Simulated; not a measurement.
# The substitutional impurity Be_B in BN (F-43m) at charge 0, part 2 of 2

Aim: the structure, spin and electronic states of Be_B in BN (F-43m) with charge 0. The model is a cell of 64 host atoms with 1 B taken out and 1 Be put in.

Plane-wave PAW DFT, PBE; relaxation and single points of a defect supercell.

So far: Set-up; Geometry, PBE.

## (3) Single point

Level of this step: plane-wave PAW DFT, PBE; single point of a neutral defect supercell on the structure relaxed with PBE.

The relaxed structure is kept and the sampling changed to a 2×2×2 shifted mesh. This run also reports how far each state near the gap is spread, and the spin density at the nuclei.

The sampling is now a 2×2×2 shifted mesh.

q0_M1.point/input.yaml reads:

```yaml
crystal:
  checkpoint: "../q0_M1.relax_smeared.run"
  host: checkpoint
basis:
  ecutwfc: 420
  xc_grid: 2
hamiltonian:
  xc: pbe
kpoints:
  mp_grid: { grid: [2, 2, 2], shift: [0.5, 0.5, 0.5] }
magnetization:
  spin_polarized: true
  initial_magnetization: 1
  spin_locking: { lock_magnetization: hard }
scf:
  occupations: { method: fermi_dirac, width: 0.01 }
  max_iter: 80
output:
  forces: true
  eigenvalues: true
  charged_corrections:
    epsilon: 4.61
    static_epsilon: 6.97
    defect_position: [0.5, 0.5, 0.5]
  eigenstates: { localisation: true }
  populations: true
  efg: {}
  band_densities: [{ bands: [v1, v1] }, { bands: [c1, c1] }]
  write_density: true
  write_potential: true
  volumetric_format: npy
checkpoint:
  read: "../q0_M1.relax_smeared.run"
  write: "../q0_M1.point.run"
  compress: false
  write_wavefunctions: false
  write_every: 100000
```

On the command line:

```sh
dft run input.yaml --threads 4 --pin off --max-ram 9420MiB --backend cpu --events-out ev --progress --plain --runs-dir out
```

Numbers of over 12 decimals in the logs are rounded to 6 here.

Output:

```text
[...]
Warning: at least one further symmetry operation maps every atom of the structure, as the run holds it, onto an atom to within 2.33e-5 (fractional), and is not used: no operation is sought that the atoms, as the run holds them, miss by more than 2.00e-5, [...]
crystal.checkpoint: the structure is that of <dir>, a `relax` run, at its step 7: its result, under pbe at a charge of 0 e; 64 atoms read, 0 with a starting moment; crystal.structure_sha256 for this input is
[...]
Crystal: 64 atoms, lattice volume = 380.976 Å³
Basis set: ecut = 420 eV, 7441 PW (Γ), exchange–correlation on 100×100×100 points (8 copies of the dense FFT grid, shifted against one another)
Bands: 192, of which v1, the nominal top of the filled ones, is band 128 counted from 1 (127 counted from 0)
Symmetry: 1 space group operations
[...]
k-points: 4 of 8 (time reversal used)
[...]
Stability of the state it starts from, as read at its close in the collinear treatment: not read negative (Ritz values of 1 − χ₀K, real part plus size of imaginary part, from 0.96 to 1.5, by its mixing steps under no symmetry); [...]
Starting moments: Σ|m| = 1 μB on 64 of 64 sites; this step starts from the density that it was given
[...]
iter 1 solved again at ethr=2.09e-5 eV; its pass at ethr=3.10e-3 eV (dr2=5.34e-2 eV) is discarded
[...]
SCF iter   9: F=-17287.229107 eV  HF=-17287.229107 eV  |F-HF|=9.13e-10  |Δ(HF+E_count)|=   2.14e-9  Δρ=3.90e-7 (↑2.05e-7 ↓3.90e-7)  dr2=1.16e-9  dr2_m=7.24e-11  M=1.000 μB ∫|m|=1.049 μB  ethr=1.00e-12  ⟨swp⟩=6.0  Hψ=6000  notcnv=0
SCF 1 converged in 9 iterations: F = -17287.229107 eV  dr2 = 1.16e-9
[...]
SCF converged after 9 iterations
[...]
Magnetization: 1.0000 μB (128.0000 up, 127.0000 down)
Absolute magnetization: 1.0514 μB (∫|ρ↑−ρ↓|, with the PAW one-centre terms)
[...]
Per-site moments (μB) at R_I (Å): [(0.000560954, 0.646120), (0.000399743, 0.645442), (0.000399375, 0.645424), [... 61 left out ...]
Free energy (F): -17287.229107 eV
[...]
Internal energy: -17287.223171 eV  (E = F + TS)
E sigma→0 (E₀):  -17287.226139 eV
Entropy (-TS):   -0.005936 eV (-0.093 meV/atom)
Fermi energy:    10.750311 (↑ 13.686084, ↓ 10.720247) eV
[...]
--- Forces (eV/Å), atoms counted from 1 ---
  atom   1  B      0.06973112    -0.06915245    -0.06766138
  atom   2  B      0.09070678    -0.06369111    -0.08737388
  [... 5 atoms left out ...]
  atom   8  N     -0.09906315     0.11951166     0.09398425
  [... 18 atoms left out ...]
  atom  27  B      0.06986126    -0.07274609    -0.03862892
  [... 3 atoms left out ...]
  atom  31  N     -0.09625516     0.09080034     0.11984716
  [... 10 atoms left out ...]
  atom  42  B      0.03863923    -0.06985270    -0.07176687
  [... 3 atoms left out ...]
  atom  46  N     -0.12073859     0.09255086     0.09386267
  [... 3 atoms left out ...]
  atom  50  B      0.00639781    -0.10462826    -0.10378457
  [... 2 atoms left out ...]
  atom  53  N     -0.11707905     0.11541164     0.11364990
  [... 3 atoms left out ...]
  atom  57  Be     0.08867410    -0.08424886    -0.08665846
  atom  58  B      0.18362159    -0.06344006    -0.10924553
  [... 1 atom left out ...]
  atom  60  B      0.10521517    -0.00824122    -0.10810454
  [... 4 atoms left out ...]
  max |Σ_I F_I| component: 2.07e-5 eV/Å
--- PAW observables at the nuclei: V_zz in 10²¹ V/m², potentials from the cell's mean, atoms counted from 1 ---
  [... 14 lines on atoms farther from the defect left out ...]
  atom   8  N  V_zz =    -3.703059   η = 0.1358   by run symmetry: allowed
            electrostatic potential = -518.517132 V   contact ρ = 1411.241581 e/Å³   contact ρ_s (e/Å³): all electrons +0.023853, valence +0.075522
  [... 36 lines on atoms farther from the defect left out ...]
  atom  27  B  V_zz =    -0.229974   η = 0.0692   by run symmetry: allowed
[...]
atom  31  N  V_zz =    -3.725435   η = 0.1332   by run symmetry: allowed
[...]
atom  42  B  V_zz =    -0.230108   η = 0.0720   by run symmetry: allowed
[...]
atom  46  N  V_zz =    -3.729008   η = 0.1330   by run symmetry: allowed
[...]
atom  50  B  V_zz =    -0.396479   η = 0.5788   by run symmetry: allowed
[...]
atom  53  N  V_zz =    -2.180077   η = 0.0034   by run symmetry: allowed
[...]
atom  57  Be V_zz =    +0.226714   η = 0.0174   by run symmetry: allowed
[...]
atom  58  B  V_zz =    -0.416293   η = 0.4419   by run symmetry: allowed
[...]
atom  60  B  V_zz =    -0.395488   η = 0.5883   by run symmetry: allowed
[...]
--- Band table (eV; the first three rows and the last of 8) ---
[...]
[... further k-points left out ...]
--- Löwdin populations: 64 sites ---
  site symbol       q [e]    m [muB]
     0      B      2.6882    -0.0011
     1      B      2.6893    -0.0013
  [... 5 atoms left out ...]
     7      N      5.5699     0.0547
  [... 18 atoms left out ...]
    26      B      2.7010     0.0011
  [... 3 atoms left out ...]
    30      N      5.5704     0.0539
  [... 10 atoms left out ...]
    41      B      2.7009     0.0011
  [... 3 atoms left out ...]
    45      N      5.5705     0.0537
  [... 3 atoms left out ...]
    49      B      2.7006    -0.0030
  [... 2 atoms left out ...]
    52      N      5.5222     0.1179
  [... 3 atoms left out ...]
    56     Be      0.3952    -0.0017
    57      B      2.6998    -0.0007
  [... 1 atom left out ...]
    59      B      2.7007    -0.0030
  [... 4 atoms left out ...]
  spilling = 0.004465 (of n_electrons = 255.000000)
--- Band densities, each state counted as filled ---
  window                                       electrons  max residual (eV)  cut levels
  bands: [v1, v1]                    1.000000 + 1.000000             3.4e-4           1
  bands: [c1, c1]                    1.000000 + 1.000000             4.0e-4           2
```

It took 58 s on 4 threads of Arm Neoverse V2, shared host; peak memory 1.7 GiB.

The column dr2 measures how far the density is from self-consistency, as an energy; F and HF (Harris–Foulkes) agree once it is small.

Under PBE at a 2×2×2 shifted mesh the largest force component on this structure is 0.19 eV/Å, so it isn't at rest in these settings.

From eigenstates.tsv, first k-point; energies on the run's zero. The participation number counts the atoms that a state is spread over, of 64; bands count from 0.

| spin | band | energy (eV) | occupation | participation | largest share on | share |
| --- | --- | --- | --- | --- | --- | --- |
| down | 121 | 9.583 | 1.00 | 42.0 | N13 | 0.05 |
| down | 122 | 9.811 | 1.00 | 44.7 | N14 | 0.04 |
| down | 123 | 9.912 | 1.00 | 10.6 | N8 | 0.27 |
| down | 124 | 10.073 | 1.00 | 34.3 | N31 | 0.07 |
| down | 125 | 10.174 | 1.00 | 29.4 | N53 | 0.12 |
| down | 126 | 10.700 | 0.88 | 32.5 | N46 | 0.08 |
| down | 127 | 10.882 | 0.00 | 31.9 | N53 | 0.11 |
| down | 128 | 16.610 | 0.00 | 60.4 | B4 | 0.02 |
| down | 129 | 16.624 | 0.00 | 60.3 | B2 | 0.02 |
| down | 130 | 16.648 | 0.00 | 60.4 | B1 | 0.03 |
| down | 131 | 17.840 | 0.00 | 58.6 | B27 | 0.02 |
| up | 122 | 9.771 | 1.00 | 44.6 | N14 | 0.04 |
| up | 123 | 9.848 | 1.00 | 10.9 | N8 | 0.26 |
| up | 124 | 10.026 | 1.00 | 33.6 | N31 | 0.08 |
| up | 125 | 10.081 | 1.00 | 30.3 | N53 | 0.11 |
| up | 126 | 10.656 | 1.00 | 34.4 | N46 | 0.08 |
| up | 127 | 10.780 | 1.00 | 37.0 | N53 | 0.09 |
| up | 128 | 16.599 | 0.00 | 60.4 | B4 | 0.02 |
| up | 129 | 16.615 | 0.00 | 60.3 | B2 | 0.02 |
| up | 130 | 16.637 | 0.00 | 60.4 | B1 | 0.03 |
| up | 131 | 17.831 | 0.00 | 58.6 | B27 | 0.02 |
| up | 132 | 17.855 | 0.00 | 58.5 | B28 | 0.02 |

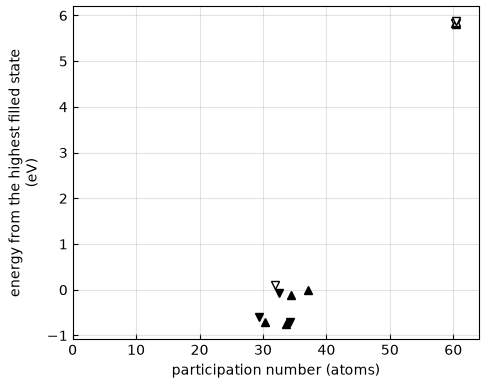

States next to the filling edge at the first k-point: energy against spread. Filled marks are occupied, open marks empty; triangles up and down are the spins.

Valence electrons by atom (Löwdin), nearest atoms first, with the excess over far atoms of the same element, which can also hold differences between inequivalent host sites (the log counts sites from 0):

| atom | distance from the centre (Å) | electrons | excess |
| --- | --- | --- | --- |
| Be57 | 0.02 | 0.395 | - |
| N31 | 1.65 | 5.570 | 0.297 |
| N46 | 1.65 | 5.570 | 0.297 |
| N8 | 1.66 | 5.570 | 0.296 |
| N53 | 1.68 | 5.522 | 0.248 |
| B27 | 2.56 | 2.701 | 0.011 |
| B60 | 2.56 | 2.701 | 0.010 |
| B58 | 2.56 | 2.700 | 0.009 |

The largest moments in the atoms' spheres: N53 0.07, N8 0.03, N31 0.03, N46 0.03, N56 0.03, N55 0.03 μB.

Contact couplings A = (2/3) μ0 ge μB gN μN ρs / (2S h), for each element's most abundant magnetic isotope:

| atom | isotope | distance from the centre (Å) | contact spin density (e/Å³) | A (MHz) |
| --- | --- | --- | --- | --- |
| B60 | 11B | 2.56 | -0.0248 | -5.3 |
| B50 | 11B | 2.56 | -0.0248 | -5.3 |
| B51 | 11B | 2.56 | -0.0248 | -5.3 |
| B18 | 11B | 4.44 | -0.0177 | -3.8 |
| B35 | 11B | 4.44 | -0.0177 | -3.8 |
| B52 | 11B | 4.43 | -0.0177 | -3.8 |
| B33 | 11B | 5.12 | -0.0164 | -3.5 |
| B17 | 11B | 5.12 | -0.0164 | -3.5 |
| B9 | 11B | 5.12 | -0.0163 | -3.5 |
| B34 | 11B | 2.57 | -0.0162 | -3.5 |

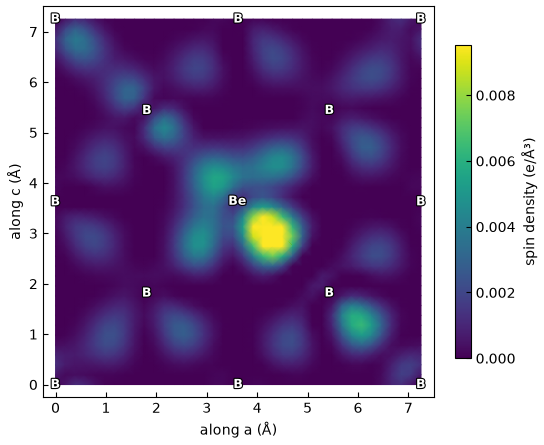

Spin density in the ac plane at fractional y = 0.500, through the centre, with atoms of B and Be within 0.45 Å of it.

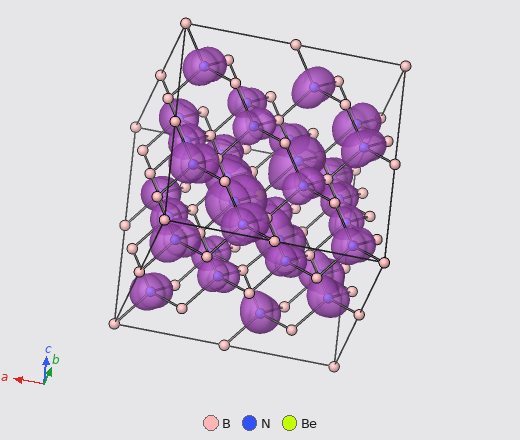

Surface of spin density = 0.0062 e/Å³, which holds about 70 % of the integral of its size. Bonds to atoms that aren't drawn are left out.

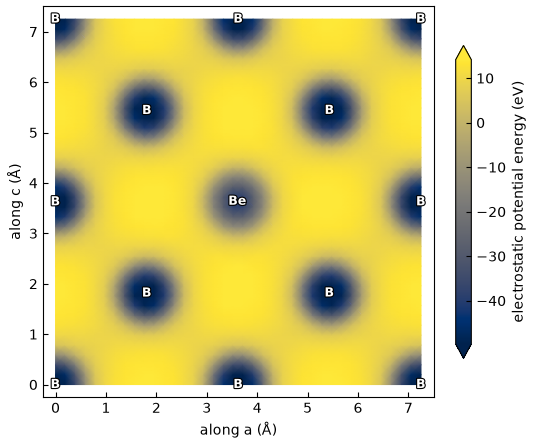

Electrostatic potential energy in the ac plane at fractional y = 0.500, through the centre, with atoms of B and Be within 0.45 Å of it. With pseudopotentials it is smooth inside the atoms' cores, unlike the true potential.

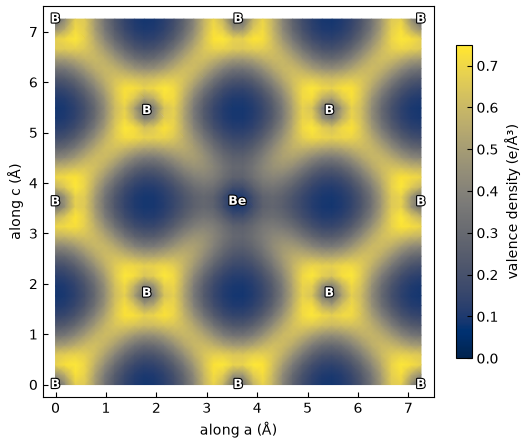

Valence density in the ac plane at fractional y = 0.500, through the centre, with atoms of B and Be within 0.45 Å of it. It is the smooth field of the valence electrons, not physical close to the nuclei.

From the caveats of place-levels on the PBE run of this state at a 2×2×2 shifted mesh, each cut to its opening words:

- charge 0 (1 μB): its sublattices stand up to 0.0052 Å off the host's, which by the two runs' forces adds about +0.02 eV to its energy against the host's, and moves the band [...]
- charge 0 (1 μB): its moments are held at its close (magnetization.spin_locking), by a field of 0.030 eV a Bohr magneton, and its energy and levels are of the state that this [...]

## (4) Outcome

| Property | Result |
| --- | --- |
| charge | 0 |
| total moment | 1.00 μB, locked in the input |
| energy gained in the first finished relaxation of this state as set up | 3.41 eV, from the randomly displaced start |
| largest displacement from the ideal sites | 0.10 Å |
| neighbours of Be57 | N 1.65, N 1.65, N 1.65, N 1.69, B 2.55, B 2.55, B 2.55, B 2.56, B 2.56, B 2.56, B 2.56, B 2.56, B 2.56, B 2.57 Å |
| move of Be57 off its site | 0.02 Å |
| states at the filling edge | filled in part |
| largest moment in an atom's sphere | 0.07 μB on N53 |

**Reading.** At charge 0 the cell relaxes by 3.41 eV from its start (a figure that depends in part on that start) in its first finished relaxation; after the last one (PBE) atoms stand up to 0.10 Å from the ideal sites. place-levels (PBE) holds charge 0 at 1 μB. The energy fell by 3.406 eV from the randomly displaced start; against the sites as typed, N53 ends farthest off, by 0.10 Å, once the mean shift is taken out. Under PBE at a 2×2×2 shifted mesh, some levels at the filling edge are filled in part, under a smearing of 0.01 eV. Under PBE the spin or a carrier reads as spread out; as far as it is, those hyperfine couplings shrink as the cell grows and aren't those of a centre alone. Keep in mind: the images are only 7.2 Å apart; PBE makes the gap too small and tends to spread out bound carriers; force components of up to 0.19 eV/Å remain in a run at the final settings.

[Logs are printed without paths, hosts, clocks, repeated set-up lines and the standing remarks that a program may print on its own settings, such as how far it seeks lower states.]

[Hosts, paths, dates, database ids (printed as entryN), source tags and the programs' standing remarks are cut or masked in the printed files.]

[A defect's name tells the site on which it was built; relaxed atoms can leave that site.]

[For some hosts the program warned that the k-mesh of the response run may be too coarse for force constants and the static dielectric constant; such warnings are not shown here.]
